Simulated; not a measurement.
## Geometry relaxation of BSiH3F (part 1 of 2)

BSiH3F, multiplicity 2, computed with UKS PBE-D4/def2-SVP.

Figures and captions count atoms from 1; the log counts them from 0 in places.

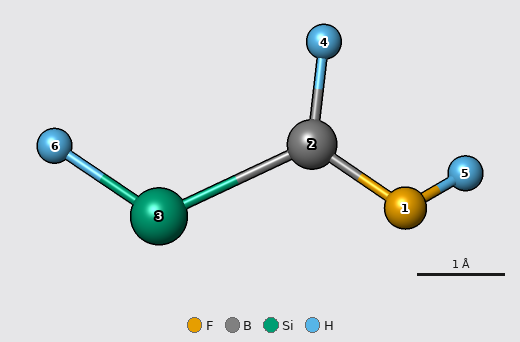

The structure as given in the input (ball-and-stick view, seen at a tilt; atoms are numbered from 1 in the order of the input). Bond lengths as drawn: B–F 1.33 Å, B–H 1.20 Å, B–Si 1.96 Å, F–H 0.91 Å and H–Si 1.48 Å.

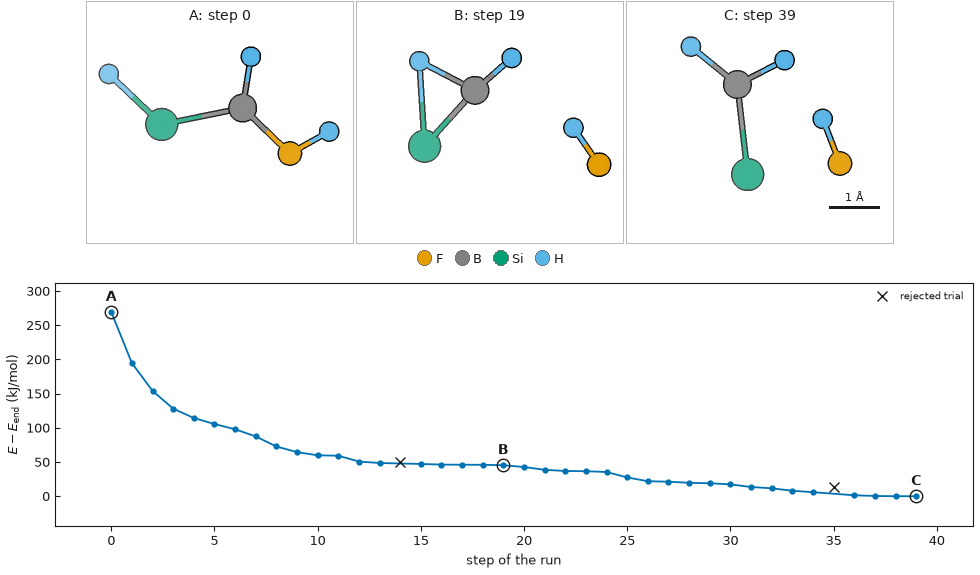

Frames of the relaxation (ball-and-stick view, seen at a tilt) above the curves, on which the letters mark them (the first geometry is step 0 here and step 1 in the log).

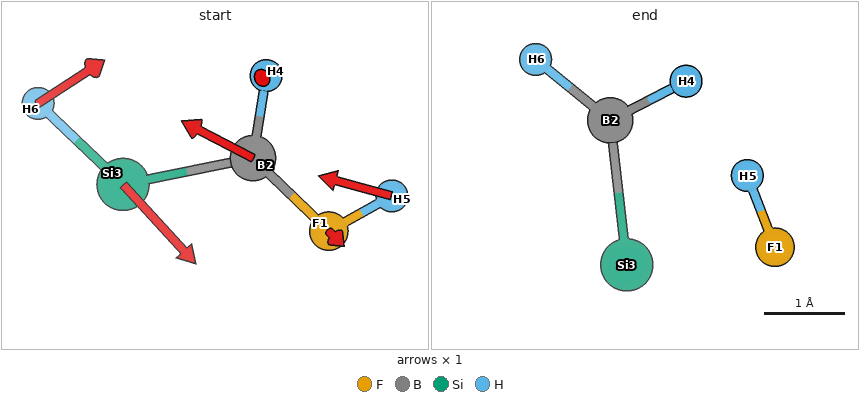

Before (left) and after (right) the relaxation, at one scale (ball-and-stick view, seen at a tilt). The red arrows give the displacements, at true length. The largest move after the best rigid fit is that of Si3, 1.37 Å. Largest moves by element: Si 1.37 Å, H 1.25 Å, B 1.08 Å, F 0.34 Å. Among the contacts that change: B2–H6 3.011 → 1.215 Å, Si3–H6 1.481 → 2.905 Å, F1–B2 1.328 → 2.628 Å, F1–H5 0.910 → 0.998 Å. New bonds form: B2–H6 (3.01 → 1.22 Å). Bonds break: F1–B2 (1.33 → 2.63 Å), Si3–H6 (1.48 → 2.90 Å). Among the angles that change: Si3–B2–H4 121.0° → 118.4°. The energy falls by 269.4 kJ/mol in 39 geometry steps. The largest force component goes from 5.5 to 0.016 eV/Å. The line search rejected the trial steps at points 14, 35 (counted from 0) and went back. (Atoms are counted from 1 in the order of the input.)

The input that produced these results follows, with the program's output.

### Input file
```yaml
crystal:
  periodic: [false, false, false]
  atoms:
    - {symbol: F, position_ang: [-1.093721, -1.472906, -0.931835]}
    - {symbol: B, position_ang: [-0.254018, -1.004838, -0.015866]}
    - {symbol: Si, position_ang: [0.237639, 0.896905, 0.026485]}
    - {symbol: H, position_ang: [0.195900, -1.777157, 0.784971]}
    - {symbol: H, position_ang: [-0.827587, -2.320465, -1.129109]}
    - {symbol: H, position_ang: [1.172019, 1.425113, 1.046452]}
basis:
  gaussian: {orbitals: def2-SVP}
magnetization: {spin_polarized: true, initial_magnetization: 1}
hamiltonian: {xc: pbe, dispersion: d4}
relax: {f_tol: 0.03, max_steps: 250}
```

Command:
```bash
dft run in.yaml --threads 2 --pin off --events-out ev --progress --plain --max-ram 4352MiB
```

### Log
```
Functional definition: PBE
  name "PBE"
  cite "Perdew, Burke & Ernzerhof, Phys. Rev. Lett. 77, 3865 (1996) doi:10.1103/PhysRevLett.77.3865"
  parent pbe
  parameter kappa = 0.804
  parameter beta = 0.06672455060314922
  exchange = pbe_x(kappa = kappa, mu = beta*pi^2/3)
  correlation = pbe_c(beta = beta)
672 factors; their error is unknown
mean field evaluation 1: about -11297.2198 eV, gradient 2.3e1 eV
mean field evaluation 2: about -11287.8273 eV, gradient 3.8e1 eV
mean field evaluation 4: about -11300.7789 eV, gradient 2.6e0 eV
mean field evaluation 8: about -11300.8313 eV, gradient 1.3e-1 eV
mean field evaluation 16: about -11300.7852 eV, gradient 2.0e-3 eV
mean field evaluation 32: about -11296.5824 eV, gradient 1.5e1 eV
mean field evaluation 64: about -11300.7022 eV, gradient 2.6e0 eV
mean field -11300.78524684 eV, -415.2961978740 hartree, gradient 4.6e-6 eV, S^2 0.776386; 8 other end points of the search recorded, 0 dependent functions left out
the calculation of the forces begins
reference -11300.78527774 eV, -415.2961990094 hartree; 16, 15 occupied and 45, 46 virtual orbitals, 672 factors
relax step   1: F+E_penalty+E_count = -11300.87154289 eV  Δ(F+E_penalty+E_count) = +0.000e0 eV  max|allowed force component| = 5.456e0 eV/Å  Δτ_max = 0.0000 Å  (162 SCF iters, accepted)
these checks for a lower state are left out or cut short: starts, cluster_reference, orbital_swaps, neighbouring_geometries, increment
672 factors; their error is unknown
mean field -11301.55973596 eV, -415.3246598241 hartree, gradient 4.6e-6 eV, S^2 0.759941; 0 other end points of the search recorded, 0 dependent functions left out
[... from here on the field's lines of each further geometry are left out, up to the last ...]
relax step   2: F+E_penalty+E_count = -11301.64625056 eV  Δ(F+E_penalty+E_count) = -7.747e-1 eV  max|allowed force component| = 3.036e0 eV/Å  Δτ_max = 0.0805 Å  (49 SCF iters, accepted)
relax step   3: F+E_penalty+E_count = -11302.06696804 eV  Δ(F+E_penalty+E_count) = -4.207e-1 eV  max|allowed force component| = 2.035e0 eV/Å  Δτ_max = 0.1989 Å  (43 SCF iters, accepted)
relax step   4: F+E_penalty+E_count = -11302.33672357 eV  Δ(F+E_penalty+E_count) = -2.698e-1 eV  max|allowed force component| = 1.314e0 eV/Å  Δτ_max = 0.1948 Å  (41 SCF iters, accepted)
relax step   5: F+E_penalty+E_count = -11302.47813347 eV  Δ(F+E_penalty+E_count) = -1.414e-1 eV  max|allowed force component| = 7.527e-1 eV/Å  Δτ_max = 0.1336 Å  (39 SCF iters, accepted)
relax step   6: F+E_penalty+E_count = -11302.56905666 eV  Δ(F+E_penalty+E_count) = -9.092e-2 eV  max|allowed force component| = 1.553e0 eV/Å  Δτ_max = 0.1922 Å  (37 SCF iters, accepted)
relax step   7: F+E_penalty+E_count = -11302.64918290 eV  Δ(F+E_penalty+E_count) = -8.013e-2 eV  max|allowed force component| = 7.730e-1 eV/Å  Δτ_max = 0.1768 Å  (34 SCF iters, accepted)
relax step   8: F+E_penalty+E_count = -11302.75707637 eV  Δ(F+E_penalty+E_count) = -1.079e-1 eV  max|allowed force component| = 5.895e-1 eV/Å  Δτ_max = 0.1986 Å  (36 SCF iters, accepted)
relax step   9: F+E_penalty+E_count = -11302.90967875 eV  Δ(F+E_penalty+E_count) = -1.526e-1 eV  max|allowed force component| = 8.532e-1 eV/Å  Δτ_max = 0.1797 Å  (38 SCF iters, accepted)
relax step  10: F+E_penalty+E_count = -11302.99494674 eV  Δ(F+E_penalty+E_count) = -8.527e-2 eV  max|allowed force component| = 7.754e-1 eV/Å  Δτ_max = 0.1151 Å  (33 SCF iters, accepted)
relax step  11: F+E_penalty+E_count = -11303.04354271 eV  Δ(F+E_penalty+E_count) = -4.860e-2 eV  max|allowed force component| = 1.655e0 eV/Å  Δτ_max = 0.1944 Å  (37 SCF iters, accepted)
relax step  12: F+E_penalty+E_count = -11303.04955562 eV  Δ(F+E_penalty+E_count) = -6.013e-3 eV  max|allowed force component| = 1.403e0 eV/Å  Δτ_max = 0.1966 Å  (37 SCF iters, accepted)
relax step  13: F+E_penalty+E_count = -11303.13768978 eV  Δ(F+E_penalty+E_count) = -8.813e-2 eV  max|allowed force component| = 4.932e-1 eV/Å  Δτ_max = 0.1998 Å  (34 SCF iters, accepted)
relax step  14: F+E_penalty+E_count = -11303.16000151 eV  Δ(F+E_penalty+E_count) = -2.231e-2 eV  max|allowed force component| = 1.528e-1 eV/Å  Δτ_max = 0.1919 Å  (34 SCF iters, accepted)
relax step  15: F+E_penalty+E_count = -11303.14175005 eV  Δ(F+E_penalty+E_count) = +1.825e-2 eV  max|allowed force component| = 1.459e0 eV/Å  Δτ_max = 0.1956 Å  (38 SCF iters, rejected (line search))
relax step  16: F+E_penalty+E_count = -11303.17426034 eV  Δ(F+E_penalty+E_count) = -1.426e-2 eV  max|allowed force component| = 1.819e-1 eV/Å  Δτ_max = 0.0912 Å  (34 SCF iters, accepted)
relax step  17: F+E_penalty+E_count = -11303.18433386 eV  Δ(F+E_penalty+E_count) = -1.007e-2 eV  max|allowed force component| = 1.210e-1 eV/Å  Δτ_max = 0.0999 Å  (35 SCF iters, accepted)
relax step  18: F+E_penalty+E_count = -11303.18602743 eV  Δ(F+E_penalty+E_count) = -1.694e-3 eV  max|allowed force component| = 4.986e-1 eV/Å  Δτ_max = 0.1461 Å  (34 SCF iters, accepted)
relax step  19: F+E_penalty+E_count = -11303.18724554 eV  Δ(F+E_penalty+E_count) = -1.218e-3 eV  max|allowed force component| = 6.133e-1 eV/Å  Δτ_max = 0.1018 Å  (34 SCF iters, accepted)
relax step  20: F+E_penalty+E_count = -11303.19347110 eV  Δ(F+E_penalty+E_count) = -6.226e-3 eV  max|allowed force component| = 4.328e-1 eV/Å  Δτ_max = 0.0378 Å  (34 SCF iters, accepted)
relax step  21: F+E_penalty+E_count = -11303.22098947 eV  Δ(F+E_penalty+E_count) = -2.752e-2 eV  max|allowed force component| = 3.367e-1 eV/Å  Δτ_max = 0.1984 Å  (39 SCF iters, accepted)
relax step  22: F+E_penalty+E_count = -11303.26308795 eV  Δ(F+E_penalty+E_count) = -4.210e-2 eV  max|allowed force component| = 5.424e-1 eV/Å  Δτ_max = 0.1977 Å  (39 SCF iters, accepted)
relax step  23: F+E_penalty+E_count = -11303.28101163 eV  Δ(F+E_penalty+E_count) = -1.792e-2 eV  max|allowed force component| = 3.399e-1 eV/Å  Δτ_max = 0.1983 Å  (39 SCF iters, accepted)
relax step  24: F+E_penalty+E_count = -11303.28456621 eV  Δ(F+E_penalty+E_count) = -3.555e-3 eV  max|allowed force component| = 1.262e0 eV/Å  Δτ_max = 0.1708 Å  (39 SCF iters, accepted)
relax step  25: F+E_penalty+E_count = -11303.29618086 eV  Δ(F+E_penalty+E_count) = -1.161e-2 eV  max|allowed force component| = 1.428e0 eV/Å  Δτ_max = 0.1951 Å  (38 SCF iters, accepted)
relax step  26: F+E_penalty+E_count = -11303.37899365 eV  Δ(F+E_penalty+E_count) = -8.281e-2 eV  max|allowed force component| = 7.623e-1 eV/Å  Δτ_max = 0.1080 Å  (33 SCF iters, accepted)
relax step  27: F+E_penalty+E_count = -11303.43601653 eV  Δ(F+E_penalty+E_count) = -5.702e-2 eV  max|allowed force component| = 2.504e-1 eV/Å  Δτ_max = 0.1950 Å  (38 SCF iters, accepted)
relax step  28: F+E_penalty+E_count = -11303.44329683 eV  Δ(F+E_penalty+E_count) = -7.280e-3 eV  max|allowed force component| = 6.633e-1 eV/Å  Δτ_max = 0.0699 Å  (33 SCF iters, accepted)
relax step  29: F+E_penalty+E_count = -11303.45999554 eV  Δ(F+E_penalty+E_count) = -1.670e-2 eV  max|allowed force component| = 4.350e-1 eV/Å  Δτ_max = 0.0724 Å  (33 SCF iters, accepted)
relax step  30: F+E_penalty+E_count = -11303.46700155 eV  Δ(F+E_penalty+E_count) = -7.006e-3 eV  max|allowed force component| = 1.605e-1 eV/Å  Δτ_max = 0.0865 Å  (33 SCF iters, accepted)
relax step  31: F+E_penalty+E_count = -11303.48371650 eV  Δ(F+E_penalty+E_count) = -1.671e-2 eV  max|allowed force component| = 1.984e-1 eV/Å  Δτ_max = 0.0787 Å  (33 SCF iters, accepted)
relax step  32: F+E_penalty+E_count = -11303.52358587 eV  Δ(F+E_penalty+E_count) = -3.987e-2 eV  max|allowed force component| = 3.788e-1 eV/Å  Δτ_max = 0.1951 Å  (38 SCF iters, accepted)
relax step  33: F+E_penalty+E_count = -11303.54359274 eV  Δ(F+E_penalty+E_count) = -2.001e-2 eV  max|allowed force component| = 7.912e-1 eV/Å  Δτ_max = 0.1981 Å  (35 SCF iters, accepted)
relax step  34: F+E_penalty+E_count = -11303.58013143 eV  Δ(F+E_penalty+E_count) = -3.654e-2 eV  max|allowed force component| = 6.632e-1 eV/Å  Δτ_max = 0.1182 Å  (33 SCF iters, accepted)
relax step  35: F+E_penalty+E_count = -11303.60221111 eV  Δ(F+E_penalty+E_count) = -2.208e-2 eV  max|allowed force component| = 6.064e-1 eV/Å  Δτ_max = 0.1378 Å  (33 SCF iters, accepted)
relax step  36: F+E_penalty+E_count = -11303.51817156 eV  Δ(F+E_penalty+E_count) = +8.404e-2 eV  max|allowed force component| = 1.084e0 eV/Å  Δτ_max = 0.1826 Å  (34 SCF iters, rejected (line search))
relax step  37: F+E_penalty+E_count = -11303.64911696 eV  Δ(F+E_penalty+E_count) = -4.691e-2 eV  max|allowed force component| = 4.752e-1 eV/Å  Δτ_max = 0.0871 Å  (34 SCF iters, accepted)
relax step  38: F+E_penalty+E_count = -11303.65921851 eV  Δ(F+E_penalty+E_count) = -1.010e-2 eV  max|allowed force component| = 1.786e-1 eV/Å  Δτ_max = 0.0527 Å  (35 SCF iters, accepted)
relax step  39: F+E_penalty+E_count = -11303.66317746 eV  Δ(F+E_penalty+E_count) = -3.959e-3 eV  max|allowed force component| = 6.192e-2 eV/Å  Δτ_max = 0.0374 Å  (34 SCF iters, accepted)
the calculation of the forces begins
reference -11303.57179059 eV, -415.3986014682 hartree; 16, 15 occupied and 45, 46 virtual orbitals, 672 factors
relax step  40: F+E_penalty+E_count = -11303.66357030 eV  Δ(F+E_penalty+E_count) = -3.928e-4 eV  max|allowed force component| = 1.618e-2 eV/Å  Δτ_max = 0.0079 Å  (37 SCF iters, accepted)
672 factors; their error is unknown
mean field -11303.57175998 eV, -415.3986003430 hartree, gradient 1.1e-5 eV, S^2 0.753370; 2 other end points of the search recorded, 0 dependent functions left out
the calculation of the forces begins
reference -11303.57179059 eV, -415.3986014682 hartree; 16, 15 occupied and 45, 46 virtual orbitals, 672 factors
Total energy: -11303.66360092 eV, -415.4019754355 hartree
Atom 0 at    -1.089036    -1.474118    -1.330284 Å, force     0.012538    -0.006036     0.016179 eV/Å
Atom 1 at     0.358463    -0.310609     0.528846 Å, force    -0.002165     0.001391    -0.012338 eV/Å
Atom 2 at    -0.332709     0.487528    -1.138005 Å, force    -0.004765     0.005629    -0.003992 eV/Å
Atom 3 at     0.104248    -1.520316     0.762271 Å, force    -0.004263    -0.010053     0.006618 eV/Å
Atom 4 at    -0.634583    -1.627166    -0.454884 Å, force    -0.007103     0.008702    -0.013484 eV/Å
Atom 5 at     1.023849     0.191333     1.413153 Å, force     0.005758     0.000368     0.007017 eV/Å
Dipole moment:    -0.018376    -0.177042     0.068198 e Å
```

### Trajectory as extended XYZ (Å, eV, eV/Å), 33 of the 40 frames kept, from step=1 to step=40
```
6
Properties=species:S:1:pos:R:3:forces:R:3 step=1 energy=-11300.87154
F    -1.0937   -1.4729   -0.9318   -5.2304  -0.5388  -4.2921
B    -0.2540   -1.0048   -0.0159    5.2289   5.4563   5.3878
Si    0.2376    0.8969    0.0265   -0.7748  -1.8731  -0.6839
H     0.1959   -1.7772    0.7850   -0.0510  -0.6122  -0.0327
H    -0.8276   -2.3205   -1.1291    0.5531  -2.5832  -0.8403
H     1.1720    1.4251    1.0465    0.2744   0.1510   0.4613
6
Properties=species:S:1:pos:R:3:forces:R:3 step=2 energy=-11301.64625
F    -1.1300   -1.4755   -0.9397   -2.5088  -1.0550  -2.3260
B    -0.2336   -0.9446    0.0334    2.5823   2.5406   3.0363
Si    0.2588    0.8801   -0.0188   -0.0801  -0.5483  -0.4650
H     0.2229   -1.7787    0.7865   -0.0375  -0.3806  -0.2594
H    -0.8354   -2.3456   -1.1538    0.1116  -0.5894  -0.2307
H     1.1475    1.4109    1.0734   -0.0674   0.0327   0.2448
6
Properties=species:S:1:pos:R:3:forces:R:3 step=3 energy=-11302.06697
F    -1.1725   -1.4654   -0.9213   -1.3020  -0.8229  -1.4865
B    -0.3070   -0.8816    0.1678    1.8466   0.3303   2.0348
Si    0.4027    0.8335   -0.1478    0.1663   0.7005  -0.2492
H     0.2914   -1.8359    0.6995   -0.4676   0.1374  -0.2493
H    -0.8184   -2.3239   -1.1428   -0.0230  -0.1022  -0.0228
H     1.0340    1.4200    1.1257   -0.2203  -0.2431  -0.0270
6
Properties=species:S:1:pos:R:3:forces:R:3 step=5 energy=-11302.47813
F    -1.2097   -1.4972   -0.9580   -0.0752  -0.6940  -0.4968
B    -0.0761   -0.8014    0.1538    0.7527   0.1099   0.7397
Si    0.4883    1.0208   -0.2801   -0.1150  -0.1298   0.4865
H     0.2986   -1.8505    0.7202   -0.2764   0.4151  -0.2923
H    -0.9627   -2.4168   -1.0910   -0.1643   0.5474   0.1379
H     0.8918    1.2918    1.2362   -0.1218  -0.2486  -0.5749
6
Properties=species:S:1:pos:R:3:forces:R:3 step=6 energy=-11302.56906
F    -1.1648   -1.4909   -1.0347    0.0243  -1.5533  -0.2505
B     0.0280   -0.7260    0.1759    0.3814   0.0949   0.2160
Si    0.4314    1.1199   -0.3141   -0.0136  -0.3535   0.6323
H     0.2852   -1.8027    0.7394   -0.1097   0.4375  -0.1315
H    -1.0162   -2.4551   -1.0106   -0.2308   1.3789  -0.0031
H     0.8667    1.1016    1.2251   -0.0517  -0.0046  -0.4632
```

The run behind this (6 atoms in its input) needed 50 s of wall time on 2 threads of Arm Neoverse V2. The host was shared, so the time is rough. The program was a development build.
